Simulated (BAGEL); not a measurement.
# C4H6 (cyclobutene): HF/def2-SVP (density fitting with qzvpp-jkfit)

What is the vertical singlet–triplet gap of C4H6 (cyclobutene) at HF/def2-SVP (density fitting with qzvpp-jkfit)? 

Program for the calculation: BAGEL 1.2.2.

2 further runs of the same task are left out: 2 set aside as unsound or not needed. Runs told in other sessions of the task aren't counted.

**Measured values to compare with.**

From NIST CCCBDB, for the gas: dipole moment 0.13 D.

How close the calculation comes is told below.

## Step 1: The system as given

The species is C4H6 (10 atoms), meant as a singlet with charge 0. SMILES: `C1=CCC1`. The shape is that of a PBE0-D4/def2-TZVP optimisation.

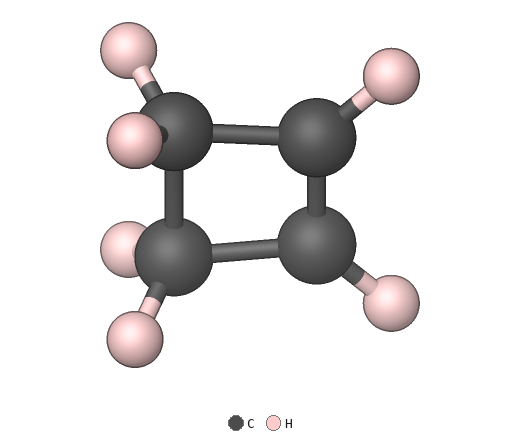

The structure, seen from a chosen angle (carbon dark grey, hydrogen pink).

## Step 2: The energy at HF/def2-SVP (density fitting with qzvpp-jkfit)

hf.json reads:

```json
{ "bagel": [

{
  "title": "molecule",
  "basis": "svp",
  "df_basis": "qzvpp-jkfit",
  "angstrom": true,
  "geometry": [
    { "atom": "C", "xyz": [   -0.330000,    1.010500,   -0.386400 ] },
    { "atom": "C", "xyz": [   -1.095000,    0.121800,    0.249600 ] },
    { "atom": "C", "xyz": [    0.015700,   -0.884200,    0.415100 ] },
    { "atom": "C", "xyz": [    0.909300,    0.154000,   -0.327900 ] },
    { "atom": "H", "xyz": [   -0.516400,    1.994800,   -0.800900 ] },
    { "atom": "H", "xyz": [   -2.137500,    0.111500,    0.547000 ] },
    { "atom": "H", "xyz": [   -0.118800,   -1.833400,   -0.110700 ] },
    { "atom": "H", "xyz": [    0.317500,   -1.095900,    1.444600 ] },
    { "atom": "H", "xyz": [    1.737300,    0.553600,    0.264000 ] },
    { "atom": "H", "xyz": [    1.301000,   -0.184000,   -1.291300 ] }
  ]
},
{
  "title": "hf"
},
{
  "title": "print",
  "file": "orbitals.molden",
  "orbitals": true
}

]}
```

Run with:

```
$ BAGEL_NUM_THREADS=1 BAGEL hf.json > hf.out
```

Log:

```text
* using 1 threads per process

  ===============================================================
  ===============================================================

  *** Geometry ***

  { "atom" : "C", "xyz" : [     -0.623610,      1.909568,     -0.730190 ] },
  { "atom" : "C", "xyz" : [     -2.069250,      0.230169,      0.471676 ] },
  { "atom" : "C", "xyz" : [      0.029669,     -1.670896,      0.784425 ] },
  { "atom" : "C", "xyz" : [      1.718328,      0.291018,     -0.619641 ] },
  { "atom" : "H", "xyz" : [     -0.975855,      3.769626,     -1.513482 ] },
  { "atom" : "H", "xyz" : [     -4.039290,      0.210704,      1.033680 ] },
  { "atom" : "H", "xyz" : [     -0.224499,     -3.464624,     -0.209193 ] },
  { "atom" : "H", "xyz" : [      0.599988,     -2.070951,      2.729898 ] },
  { "atom" : "H", "xyz" : [      3.283021,      1.046152,      0.498888 ] },
  { "atom" : "H", "xyz" : [      2.458534,     -0.347710,     -2.440203 ] },

  Number of auxiliary basis functions:      408

  Since a DF basis is specified, we compute 2- and 3-index integrals:
    o Being stored without compression. Storage requirement is 0.024 GB

  Number of basis functions:       86
  Number of electrons      :       30

    * METHOD: MOLECULE                             0.18

  *** RHF ***

  === Nuclear Repulsion ===
   113.6949357579

      * DIIS with orbital gradients will be used.

  === RHF iteration (svp) ===
      0       -154.65273540          0.01545853           0.04
      1       -154.76403525          0.00768162           0.04
      2       -154.78598812          0.00150515           0.04
      3       -154.78741984          0.00016621           0.04
      4       -154.78744101          0.00004780           0.04
      5       -154.78744284          0.00001449           0.04
      6       -154.78744300          0.00000258           0.04
      7       -154.78744301          0.00000075           0.04
      8       -154.78744301          0.00000009           0.04
      9       -154.78744301          0.00000003           0.04
     10       -154.78744301          0.00000001           0.04
    * SCF iteration converged.

    * Permanent dipole moment:
           (   -0.025151,     0.019942,    -0.002414) a.u.

    * METHOD: HF                                   0.59

    * METHOD: PRINT                                0.02

  ===============================================================
```

Run time: 0.92 s. Hardware: 1 thread of Arm Neoverse V1, shared host.

## Step 3: The triplet

input.json reads:

```json
{ "bagel" : [

{
  "title" : "molecule",
  "basis" : "svp",
  "df_basis" : "qzvpp-jkfit",
  "angstrom" : true,
  "geometry" : [
    { "atom" : "C", "xyz" : [      -0.330000,       1.010500,      -0.386400 ] },
    { "atom" : "C", "xyz" : [      -1.095000,       0.121800,       0.249600 ] },
    { "atom" : "C", "xyz" : [       0.015700,      -0.884200,       0.415100 ] },
    { "atom" : "C", "xyz" : [       0.909300,       0.154000,      -0.327900 ] },
    { "atom" : "H", "xyz" : [      -0.516400,       1.994800,      -0.800900 ] },
    { "atom" : "H", "xyz" : [      -2.137500,       0.111500,       0.547000 ] },
    { "atom" : "H", "xyz" : [      -0.118800,      -1.833400,      -0.110700 ] },
    { "atom" : "H", "xyz" : [       0.317500,      -1.095900,       1.444600 ] },
    { "atom" : "H", "xyz" : [       1.737300,       0.553600,       0.264000 ] },
    { "atom" : "H", "xyz" : [       1.301000,      -0.184000,      -1.291300 ] }
  ]
},

{ "title" : "uhf", "nopen" : 2 },

{ "title" : "print", "file" : "orbitals.molden", "orbitals" : true }

]}
```

Run with:

```
$ BAGEL_NUM_THREADS=1 BAGEL input.json > input.out
```

Log:

```text
* using 1 threads per process

  ===============================================================
  ===============================================================

  *** Geometry ***

  { "atom" : "C", "xyz" : [     -0.623610,      1.909568,     -0.730190 ] },
  { "atom" : "C", "xyz" : [     -2.069250,      0.230169,      0.471676 ] },
  { "atom" : "C", "xyz" : [      0.029669,     -1.670896,      0.784425 ] },
  { "atom" : "C", "xyz" : [      1.718328,      0.291018,     -0.619641 ] },
  { "atom" : "H", "xyz" : [     -0.975855,      3.769626,     -1.513482 ] },
  { "atom" : "H", "xyz" : [     -4.039290,      0.210704,      1.033680 ] },
  { "atom" : "H", "xyz" : [     -0.224499,     -3.464624,     -0.209193 ] },
  { "atom" : "H", "xyz" : [      0.599988,     -2.070951,      2.729898 ] },
  { "atom" : "H", "xyz" : [      3.283021,      1.046152,      0.498888 ] },
  { "atom" : "H", "xyz" : [      2.458534,     -0.347710,     -2.440203 ] },

  Number of auxiliary basis functions:      408

  Since a DF basis is specified, we compute 2- and 3-index integrals:
    o Being stored without compression. Storage requirement is 0.024 GB

  Number of basis functions:       86
  Number of electrons      :       30

    * METHOD: MOLECULE                             0.18

  *** Open-shell HF ***

  === Nuclear Repulsion ===
   113.6949357579

      * DIIS with orbital gradients will be used.

  === UHF iteration (svp) ===
      0       -154.50313008          0.03026803           0.08
      1       -154.63316915          0.01462663           0.09
      2       -154.65573500          0.00706082           0.09
      3       -154.66123676          0.00131594           0.09
      4       -154.66204986          0.00019483           0.09
      5       -154.66212209          0.00008498           0.09
      6       -154.66214267          0.00001579           0.09
      7       -154.66214876          0.00000800           0.09
      8       -154.66215161          0.00000273           0.09
      9       -154.66215193          0.00000076           0.09
     10       -154.66215194          0.00000034           0.09
     11       -154.66215194          0.00000011           0.09
     12       -154.66215194          0.00000006           0.09
     13       -154.66215194          0.00000002           0.09
     14       -154.66215194          0.00000001           0.09
    * SCF iteration converged.

    * S^2 (UHF) is 2.0232

    * Permanent dipole moment:
           (   -0.063618,     0.050426,    -0.006075) a.u.

    * METHOD: UHF                                  1.41

    * METHOD: PRINT                                0.02

  ===============================================================
```

Run time: 1.8 s. Hardware: 1 thread of Arm Neoverse V1, shared host.

## Step 4: What came out

Level: HF/def2-SVP (density fitting with qzvpp-jkfit).

```
                                        quantity          value
                           singlet: total energy  -154.78744 Eh
                          singlet: dipole moment         0.08 D
                            singlet: HOMO energy       -9.59 eV
                            singlet: LUMO energy        4.76 eV
                          singlet: HOMO–LUMO gap       14.34 eV
                           triplet: total energy  -154.66215 Eh
                          triplet: dipole moment         0.21 D
                                   triplet: ⟨S²⟩          2.023
vertical energy of the triplet above the singlet       3.409 eV
```

**Reading.** At this shape the triplet lies 3.41 eV (79 kcal/mol) above the singlet. At HF/def2-SVP: Experiment gives 0.13 D for the dipole moment (NIST CCCBDB), so the computed value is 0.05 D (37 %) too low.
